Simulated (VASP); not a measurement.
# CdSe (Cadmoselite): the band gap up a ladder of functionals, part 5 of 7

Aim: the band gap of CdSe (Cadmoselite) at many levels of theory on one cell, with the cost of each. LASPH is on for some levels and off for others; the table marks which. The start is a cell from a database of measured crystal structures.

VASP 6.6.1, plane waves and PAW; the level of theory is named at each step.

So far, least gap on mesh and path (eV): step 2 (bands, level LDA, k 4×4×2) 0.444; step 6 (bands, level LAK, k 4×4×2) 1.54; step 8 (bands, level HSE06, k 4×4×2) 1.68; step 9 (bands, level HSE03, k 4×4×2) 1.48; step 10 (bands, level HSEsol, k 4×4×2) 1.53.

The database entry behind the starting cell differs from later determinations by our own check (inner coordinate of an old entry), so it need not match the best structure at ambient conditions.

### 12. Bands with r2SCAN-EpsX, k 4×4×2

This step: r2SCAN-EpsX, exact-exchange share 1/13.292; plane waves and PAW (Cd, Se) (VASP 6.6.1).

Here the share of exact exchange is set to the inverse of the computed dielectric constant, since screening weakens exchange.

Input file INCAR:

```
SYSTEM = CdSe
PREC = Accurate
ENCUT = 400
EDIFF = 1E-06
NELM = 100
ISMEAR = 0
SIGMA = 0.02
LREAL = .FALSE.
ALGO = Normal
LHFCALC = .TRUE.
AEXX = 0.075
METAGGA = R2SCAN
LASPH = .TRUE.
NBANDS = 24
PRECFOCK = Fast
HFRCUT = -1
LORBIT = 11
LWAVE = .FALSE.
LCHARG = .FALSE.
KPAR = 4
```

Input file POSCAR:

```
CdSe
1.0
    4.3000000000      0.0000000000      0.0000000000
   -2.1500000000      3.7239092363      0.0000000000
    0.0000000000      0.0000000000      7.0200000000
Cd Se
2 2
Direct
    0.3333333333      0.6666666667      0.0000000000
    0.6666666667      0.3333333333      0.5000000000
    0.3333333333      0.6666666667      0.3850000000
    0.6666666667      0.3333333333      0.8850000000
```

Input file KPOINTS:

```
Automatic mesh
0
Gamma
4 4 2
0 0 0
```

Input file KPOINTS_OPT:

```
Line mode
6
Line-mode
Reciprocal
  0.00000000   0.00000000   0.00000000 GAMMA
  0.50000000   0.00000000   0.00000000 M

  0.50000000   0.00000000   0.00000000 M
  0.33333333   0.33333333   0.00000000 K

  0.33333333   0.33333333   0.00000000 K
  0.00000000   0.00000000   0.00000000 GAMMA

  0.00000000   0.00000000   0.00000000 GAMMA
  0.00000000   0.00000000   0.50000000 A

  0.00000000   0.00000000   0.50000000 A
  0.50000000   0.00000000   0.50000000 L

  0.50000000   0.00000000   0.50000000 L
  0.33333333   0.33333333   0.50000000 H

  0.33333333   0.33333333   0.50000000 H
  0.00000000   0.00000000   0.50000000 A

  0.50000000   0.00000000   0.50000000 L
  0.50000000   0.00000000   0.00000000 M

  0.33333333   0.33333333   0.00000000 K
  0.33333333   0.33333333   0.50000000 H
```

The projector-augmented-wave data sets are Cd and Se (PBE family, release 64).

Started as:

```sh
$ mpirun -np 8 vasp_std
```

Numbers of over 12 decimals in the logs are rounded to 6 here.

Log:

```text
[banner, memory and clock lines left out]
running    8 mpi-ranks, on    1 nodes
[...]
[... a notice as in an earlier step ...]

 [... a notice as in an earlier step ...]

 LDA part: xc-table for (None), standard interpolation
 found WAVECAR, reading the header
 POSCAR, INCAR and KPOINTS ok, starting setup
[...]
HFRCUT set to (new)   9.505070
 reading WAVECAR
 the WAVECAR file was read successfully
 initial charge from wavefunction
 entering main loop
       N       E                     dE             d eps       ncg     rms          rms(c)
DAV:   1    -0.684447614617E+02   -0.68445E+02   -0.87999E-01   384   0.735E+00    0.273E+00
DAV:   2    -0.684407037017E+02    0.40578E-02   -0.52824E-02   448   0.241E+00    0.128E+00
DAV:   3    -0.684402552139E+02    0.44849E-03   -0.53174E-03   464   0.650E-01    0.728E-01
DAV:   4    -0.684404653387E+02   -0.21012E-03   -0.95227E-04   456   0.230E-01    0.433E-01
[...]
DAV:   9    -0.684407198516E+02   -0.38996E-05   -0.24736E-06   336   0.132E-02    0.305E-02
DAV:  10    -0.684407209984E+02   -0.11467E-05   -0.12478E-06   288   0.948E-03    0.177E-02
DAV:  11    -0.684407211389E+02   -0.14051E-06   -0.50531E-07   216   0.600E-03
   1 F= -.68440721E+02 E0= -.68440721E+02  d E =-.496360E-23
 Start KPOINTS_OPT (optional k-point list driver)
k-point batch [1-8\54]
       N       E                     dE             ncg
DAV:   1     0.178181673788E+03   -0.47414E+04      384
DAV:   2    -0.170045174717E+04   -0.18786E+04      448
DAV:   3    -0.180060872141E+04   -0.10016E+03      448
DAV:   4    -0.180173596868E+04   -0.11272E+01      456
DAV:   5    -0.180174345886E+04   -0.74902E-02      496
DAV:   6    -0.180174354609E+04   -0.87234E-04      488
DAV:   7    -0.180174354788E+04   -0.17869E-05      440
DAV:   8    -0.180174354793E+04   -0.54226E-07      368
[...]
k-point batch [49-54\54]
       N       E                     dE             ncg
DAV:   1     0.200091138354E+04   -0.60868E+04      288
DAV:   2     0.621215244103E+03   -0.13797E+04      328
DAV:   3     0.553522004908E+03   -0.67693E+02      376
DAV:   4     0.552881548804E+03   -0.64046E+00      320
DAV:   5     0.552877856861E+03   -0.36919E-02      352
DAV:   6     0.552877821756E+03   -0.35105E-04      336
DAV:   7     0.552877821184E+03   -0.57218E-06      288
```

Run time: 2.4 min. Hardware: 8 MPI ranks of Intel Xeon 6975P-C (Granite Rapids), shared host; peak memory 1.8 GiB; 19 min of CPU time.

From OUTCAR (step 12):

```text
 POSITION                                       TOTAL-FORCE (eV/Angst)
 -----------------------------------------------------------------------------------
     -0.00000      2.48261      0.00000        -0.000000      0.000000      0.299952
      2.15000      1.24130      3.51000         0.000000     -0.000000      0.299952
     -0.00000      2.48261      2.70270        -0.000000     -0.000000     -0.299952
      2.15000      1.24130      6.21270         0.000000     -0.000000     -0.299952
 -----------------------------------------------------------------------------------
    total drift:                               -0.000005      0.000001      0.006501

  FREE ENERGIE OF THE ION-ELECTRON SYSTEM (eV)
  ---------------------------------------------------
  free  energy   TOTEN  =       -68.4407211389 eV

  energy  without entropy=      -68.4407211389  energy(sigma->0) =      -68.44072114

[... 2 parts as in an earlier step ...]

[... 1 further part left out ...]
[key lines of the parts left out:]
E-fermi :   0.5338
```

The k-mesh is coarse for unscreened exact exchange, which converges slowly with it. The share of exact exchange rests on that dielectric constant; a constant that is too large makes it too small.

The electronic bands at the labelled points (eV, zero at the valence-band top; v1 is the highest filled band, c1 the lowest empty one):

| point | v4 | v3 | v2 | v1 | c1 | c2 | c3 | c4 |
| --- | --- | --- | --- | --- | --- | --- | --- | --- |
| Γ | -0.75 | -0.02 | 0.00 | 0.00 | 1.60 | 3.03 | 6.85 | 6.85 |
| M | -2.66 | -1.94 | -1.29 | -0.87 | 4.11 | 4.16 | 5.54 | 7.16 |
| K | -3.21 | -1.87 | -1.86 | -1.86 | 5.05 | 5.81 | 5.81 | 7.84 |
| Γ | -0.75 | -0.02 | 0.00 | 0.00 | 1.60 | 3.03 | 6.85 | 6.85 |
| A | -0.39 | -0.39 | -0.39 | -0.39 | 3.24 | 3.24 | 6.75 | 6.75 |
| L | -1.44 | -1.44 | -1.34 | -1.34 | 3.82 | 3.82 | 5.66 | 5.66 |
| H | -2.60 | -2.60 | -1.10 | -1.10 | 4.73 | 4.73 | 6.66 | 6.66 |
| A | -0.39 | -0.39 | -0.39 | -0.39 | 3.24 | 3.24 | 6.75 | 6.75 |
| jump to L | -1.44 | -1.44 | -1.34 | -1.34 | 3.82 | 3.82 | 5.66 | 5.66 |
| M | -2.66 | -1.94 | -1.29 | -0.87 | 4.11 | 4.16 | 5.54 | 7.16 |
| jump to K | -3.21 | -1.87 | -1.86 | -1.86 | 5.05 | 5.81 | 5.81 | 7.84 |
| H | -2.60 | -2.60 | -1.10 | -1.10 | 4.73 | 4.73 | 6.66 | 6.66 |

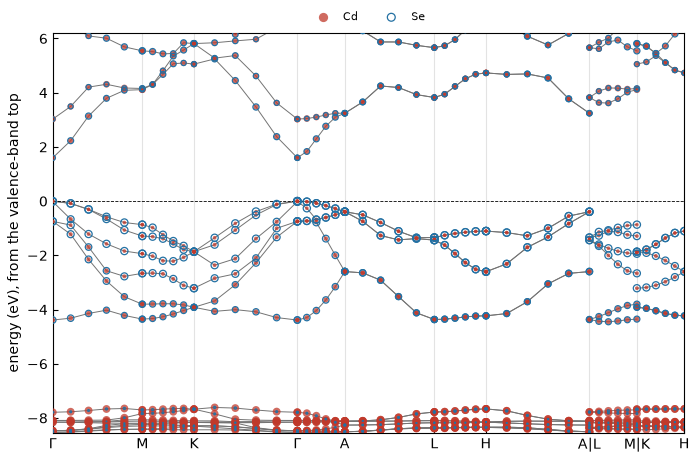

Electronic bands along the path; dots are coloured as in the legend, and their area grows with the weight.

The gap is 1.60 eV, direct at Γ. Against LDA that is +1.15 eV; this run took 9.5 times the core time, on fewer points of the path.

### 13. Bands with B3LYP, k 4×4×2

This step: B3LYP; plane waves and PAW (Cd, Se) (VASP 6.6.1).

B3LYP, with a fifth of exact exchange, was fitted to molecules.

Edit INCAR of step 12 so:

```diff
@@ -10,4 +10,7 @@
 LHFCALC = .TRUE.
-AEXX = 0.075
-METAGGA = R2SCAN
+AEXX = 0.2
+GGA = B3
+AGGAX = 0.72
+AGGAC = 0.81
+ALDAC = 0.19
 LASPH = .TRUE.
```

POSCAR is that of step 12.

KPOINTS is that of step 12.

KPOINTS_OPT is that of step 12.

Started as:

```sh
$ mpirun -np 8 vasp_std
```

Log:

```text
[banner, memory and clock lines left out]
running    8 mpi-ranks, on    1 nodes
[...]
[... a notice as in an earlier step ...]

 [... a notice as in an earlier step ...]

 LDA part: xc-table for (Slater(with rela. corr.)+VWN3), standard interpolation
 found WAVECAR, reading the header
 POSCAR, INCAR and KPOINTS ok, starting setup
[...]
HFRCUT set to (new)   9.505070
 reading WAVECAR
 the WAVECAR file was read successfully
 initial charge from wavefunction
 entering main loop
       N       E                     dE             d eps       ncg     rms          rms(c)
DAV:   1    -0.121785721190E+02   -0.12179E+02   -0.57207E-01   384   0.588E+00    0.167E+00
DAV:   2    -0.121849096517E+02   -0.63375E-02   -0.42686E-02   416   0.163E+00    0.113E+00
DAV:   3    -0.121816031575E+02    0.33065E-02   -0.48344E-03   432   0.378E-01    0.729E-01
DAV:   4    -0.121813500554E+02    0.25310E-03   -0.19661E-03   448   0.213E-01    0.475E-01
DAV:   5    -0.121813862066E+02   -0.36151E-04   -0.20389E-04   440   0.783E-02    0.294E-01
[...]
DAV:   7    -0.121813770624E+02    0.39250E-05   -0.48339E-06   456   0.142E-02    0.103E-01
DAV:   8    -0.121813761267E+02    0.93566E-06   -0.16993E-06   312   0.813E-03
   1 F= -.12181376E+02 E0= -.12181376E+02  d E =-.121299E-22
 Start KPOINTS_OPT (optional k-point list driver)
k-point batch [1-8\54]
       N       E                     dE             ncg
DAV:   1     0.317655944296E+03   -0.46020E+04      384
DAV:   2    -0.176259286718E+04   -0.20802E+04      432
DAV:   3    -0.189711462908E+04   -0.13452E+03      440
DAV:   4    -0.189945130340E+04   -0.23367E+01      464
DAV:   5    -0.189947023946E+04   -0.18936E-01      464
DAV:   6    -0.189947041455E+04   -0.17509E-03      456
DAV:   7    -0.189947041730E+04   -0.27571E-05      392
DAV:   8    -0.189947041738E+04   -0.78308E-07      312
[...]
k-point batch [49-54\54]
       N       E                     dE             ncg
DAV:   1     0.210238078442E+04   -0.59854E+04      288
DAV:   2     0.567676277194E+03   -0.15347E+04      320
DAV:   3     0.479533407628E+03   -0.88143E+02      368
DAV:   4     0.478217235387E+03   -0.13162E+01      344
DAV:   5     0.478208321109E+03   -0.89143E-02      336
DAV:   6     0.478208258064E+03   -0.63045E-04      336
DAV:   7     0.478208257327E+03   -0.73710E-06      264
```

Wall time 2.2 min (8 MPI ranks); peak memory 1.7 GiB; 18 min of CPU time.

OUTCAR, selected parts (step 13):

```text
 POSITION                                       TOTAL-FORCE (eV/Angst)
 -----------------------------------------------------------------------------------
     -0.00000      2.48261      0.00000        -0.000000      0.000000      0.323462
      2.15000      1.24130      3.51000         0.000000      0.000000      0.323462
     -0.00000      2.48261      2.70270        -0.000000      0.000000     -0.323462
      2.15000      1.24130      6.21270         0.000000     -0.000000     -0.323462
 -----------------------------------------------------------------------------------
    total drift:                               -0.000016      0.000001      0.000001

  FREE ENERGIE OF THE ION-ELECTRON SYSTEM (eV)
  ---------------------------------------------------
  free  energy   TOTEN  =       -12.1813761267 eV

  energy  without entropy=      -12.1813761267  energy(sigma->0) =      -12.18137613

[... 2 parts as in an earlier step ...]

[... 1 further part left out ...]
[key lines of the parts left out:]
E-fermi :   0.5147
```

Electronic bands along the path, in eV, zero at the valence-band top; v1 is the highest filled band, c1 the lowest empty one:

| point | v4 | v3 | v2 | v1 | c1 | c2 | c3 | c4 |
| --- | --- | --- | --- | --- | --- | --- | --- | --- |
| Γ | -0.77 | -0.03 | 0.00 | 0.00 | 1.93 | 3.42 | 7.27 | 7.27 |
| M | -2.71 | -1.98 | -1.31 | -0.89 | 4.57 | 4.62 | 6.13 | 7.64 |
| K | -3.25 | -1.91 | -1.90 | -1.90 | 5.68 | 6.25 | 6.25 | 8.50 |
| Γ | -0.77 | -0.03 | 0.00 | 0.00 | 1.93 | 3.42 | 7.27 | 7.27 |
| A | -0.41 | -0.41 | -0.41 | -0.41 | 3.63 | 3.63 | 7.27 | 7.28 |
| L | -1.47 | -1.47 | -1.38 | -1.38 | 4.29 | 4.29 | 6.17 | 6.17 |
| H | -2.64 | -2.64 | -1.13 | -1.13 | 5.17 | 5.17 | 7.29 | 7.29 |
| A | -0.41 | -0.41 | -0.41 | -0.41 | 3.63 | 3.63 | 7.27 | 7.28 |
| jump to L | -1.47 | -1.47 | -1.38 | -1.38 | 4.29 | 4.29 | 6.17 | 6.17 |
| M | -2.71 | -1.98 | -1.31 | -0.89 | 4.57 | 4.62 | 6.13 | 7.64 |
| jump to K | -3.25 | -1.91 | -1.90 | -1.90 | 5.68 | 6.25 | 6.25 | 8.51 |
| H | -2.64 | -2.64 | -1.13 | -1.13 | 5.17 | 5.17 | 7.29 | 7.29 |

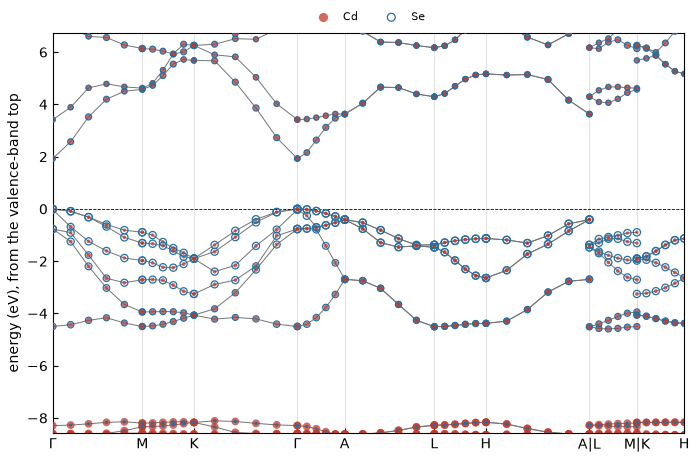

Electronic bands along the path; dots are coloured as in the legend, and their area grows with the weight.

The gap is 1.93 eV, direct at Γ. Against LDA that is +1.48 eV; this run took 8.6 times the core time, on fewer points of the path.

### 14. Bands with PBE + SOC

This step: PBE, spin-orbit coupling; plane waves and PAW (Cd, Se) (VASP 6.6.1).

Spin-orbit coupling needs spinors and the noncollinear program, where each band holds one electron.

Input file INCAR:

```
SYSTEM = CdSe
PREC = Accurate
ENCUT = 400
EDIFF = 1E-06
NELM = 100
ISMEAR = 0
SIGMA = 0.02
LREAL = .FALSE.
ALGO = Normal
GGA = PE
LNONCOLLINEAR = .TRUE.
MAGMOM = 0 0 0 0 0 0 0 0 0 0 0 0
NBANDS = 48
GGA_COMPAT = .FALSE.
LASPH = .TRUE.
LSORBIT = .TRUE.
LORBIT = 11
LWAVE = .FALSE.
LCHARG = .FALSE.
KPAR = 4
NCORE = 2
```

POSCAR is that of step 13.

Input file KPOINTS:

```
Automatic mesh
0
Gamma
4 4 3
0 0 0
```

Edit KPOINTS_OPT of step 13 so:

```diff
@@ -1,3 +1,3 @@
 Line mode
-6
+16
 Line-mode
```

Started as:

```sh
$ mpirun -np 8 vasp_ncl
```

Log:

```text
[... set-up lines as in an earlier step ...]
 entering main loop
       N       E                     dE             d eps       ncg     rms          rms(c)
DAV:   1     0.216103105719E+03    0.21610E+03   -0.14858E+04  1176   0.110E+03
DAV:   2     0.115313841772E+01   -0.21495E+03   -0.20864E+03  1288   0.306E+02
DAV:   3    -0.115903652940E+02   -0.12744E+02   -0.12672E+02  1352   0.736E+01
DAV:   4    -0.117160392147E+02   -0.12567E+00   -0.12558E+00  1272   0.688E+00
[...]
DAV:  13    -0.109440189290E+02    0.67285E-05   -0.21727E-05  1272   0.366E-02    0.620E-03
DAV:  14    -0.109440200334E+02   -0.11043E-05   -0.56605E-06  1248   0.147E-02    0.362E-03
DAV:  15    -0.109440200572E+02   -0.23799E-07   -0.19841E-07   896   0.404E-03
   1 F= -.10944020E+02 E0= -.10944020E+02  d E =-.594789E-22  mag=    -0.0000    -0.0000     0.0000
 Start KPOINTS_OPT (optional k-point list driver)
k-point batch [1-12\144]
       N       E                     dE             ncg
DAV:   1     0.536304534937E+03   -0.20802E+04     1152
DAV:   2    -0.209530961399E+04   -0.26316E+04     1320
DAV:   3    -0.224369522852E+04   -0.14839E+03     1384
DAV:   4    -0.224523864034E+04   -0.15434E+01     1320
DAV:   5    -0.224525752469E+04   -0.18884E-01     1336
DAV:   6    -0.224525796633E+04   -0.44164E-03     1344
DAV:   7    -0.224525797822E+04   -0.11889E-04     1152
DAV:   8    -0.224525797868E+04   -0.45708E-06      936
[...]
k-point batch [133-144\144]
       N       E                     dE             ncg
DAV:   1     0.307194383398E+03   -0.11598E+05     1152
DAV:   2    -0.222794499533E+04   -0.25351E+04     1272
DAV:   3    -0.236273716378E+04   -0.13479E+03     1400
DAV:   4    -0.236392521620E+04   -0.11881E+01     1256
DAV:   5    -0.236393351163E+04   -0.82954E-02     1304
DAV:   6    -0.236393360585E+04   -0.94217E-04     1272
DAV:   7    -0.236393360752E+04   -0.16749E-05     1080
DAV:   8    -0.236393360757E+04   -0.49449E-07      856
```

The job ended after 42 s (8 MPI ranks; peak memory 2.1 GiB; 5.4 min of CPU time).

Parts of OUTCAR (step 14):

```text
  Total        2.6871806      2.6871806      1.0337586      0.0000000      0.0000000      0.0000000
  in kB       38.3003535     38.3003535     14.7341487      0.0000000      0.0000000      0.0000000
  external PRESSURE =      30.4449519 kB  Pullay stress =       0.0000000 kB

 POSITION                                       TOTAL-FORCE (eV/Angst)
 -----------------------------------------------------------------------------------
     -0.00000      2.48261      0.00000         0.000000     -0.000000      0.305292
      2.15000      1.24130      3.51000         0.000000      0.000000      0.305292
     -0.00000      2.48261      2.70270         0.000000     -0.000000     -0.305292
      2.15000      1.24130      6.21270        -0.000000      0.000000     -0.305292
 -----------------------------------------------------------------------------------
    total drift:                               -0.000000      0.000000      0.000159

  FREE ENERGIE OF THE ION-ELECTRON SYSTEM (eV)
  ---------------------------------------------------
  free  energy   TOTEN  =       -10.9440200572 eV

  energy  without entropy=      -10.9440200572  energy(sigma->0) =      -10.94402006

 magnetization (x)
# of ion       s       p       d       tot
------------------------------------------
    1        0.000   0.000   0.000   0.000
    2        0.000   0.000  -0.000  -0.000
    3       -0.000   0.000   0.000  -0.000
    4        0.000   0.000  -0.000   0.000
--------------------------------------------------
tot          0.000   0.000  -0.000   0.000

 magnetization (y)
# of ion       s       p       d       tot
------------------------------------------
    1        0.000   0.000   0.000   0.000
    2        0.000   0.000   0.000   0.000
    3        0.000   0.000   0.000   0.000
    4        0.000   0.000   0.000   0.000
--------------------------------------------------
tot          0.000   0.000   0.000   0.000

 magnetization (z)
# of ion       s       p       d       tot
------------------------------------------
    1       -0.000  -0.000  -0.000  -0.000
    2       -0.000  -0.000   0.000  -0.000
    3        0.000  -0.000   0.000  -0.000
    4        0.000  -0.000   0.000  -0.000
--------------------------------------------------
tot         -0.000  -0.000   0.000  -0.000

[... 1 part as in an earlier step ...]

[... 2 further parts left out ...]
[key lines of the parts left out:]
E-fermi :   1.2000
```

LASPH is switched on together with spin-orbit coupling, so the change from the scalar run holds both.

Electronic bands along the path, in eV, zero at the valence-band top; v1 is the highest filled band, c1 the lowest empty one:

```
    point     v4     v3     v2     v1    c1    c2    c3    c4
        Γ   0.00   0.00   0.00   0.00  0.58  0.58  1.99  1.99
        M  -1.38  -1.38  -0.93  -0.93  3.09  3.09  3.19  3.19
        K  -1.95  -1.91  -1.81  -1.81  4.26  4.26  4.53  4.71
        Γ   0.00   0.00   0.00   0.00  0.58  0.58  1.99  1.99
        A  -0.38  -0.38  -0.38  -0.38  2.21  2.21  2.21  2.21
        L  -1.37  -1.37  -1.37  -1.37  2.86  2.86  2.86  2.86
        H  -1.20  -1.20  -1.15  -1.15  3.63  3.63  3.70  3.70
        A  -0.38  -0.38  -0.38  -0.38  2.21  2.21  2.21  2.21
jump to L  -1.37  -1.37  -1.37  -1.37  2.86  2.86  2.86  2.86
        M  -1.38  -1.38  -0.93  -0.93  3.09  3.09  3.19  3.19
jump to K  -1.95  -1.91  -1.81  -1.81  4.26  4.26  4.53  4.71
        H  -1.20  -1.20  -1.15  -1.15  3.63  3.63  3.70  3.70
```

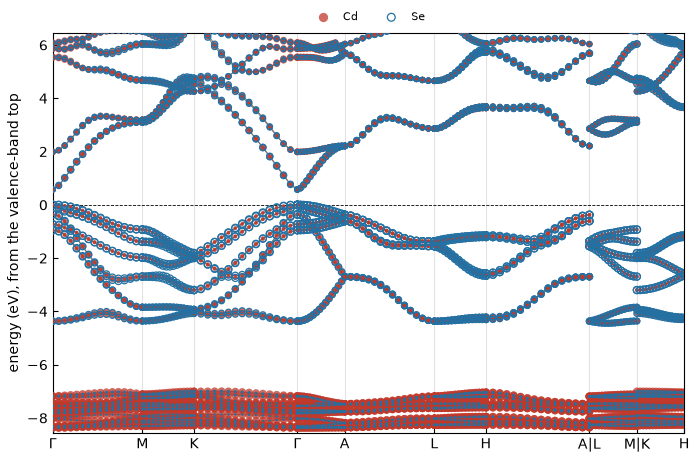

Electronic bands along the path; dots are coloured as in the legend, and their area grows with the weight.

The gap is 0.58 eV, direct at Γ. Against PBE that is -0.12 eV, on another mesh; this run took 2.6 times the core time.

(Continued in part 6 of 7.)

[Lines on the potential files, build, host, timing and source positions are cut from VASP's logs without a mark.]

[Logs are printed without paths, hosts, clocks, repeated set-up lines and the standing remarks that a program may print on its own settings, such as how far it seeks lower states.]

[Hosts, paths, dates, database ids (printed as entryN), source tags and the programs' standing remarks are cut or masked in the printed files.]

[A measured line is paired with the nearest computed mode of its activity, which favours agreement.]

[In band tables of VASP the shares of atoms and orbitals are scaled to a sum of 1 inside the atoms' spheres.]
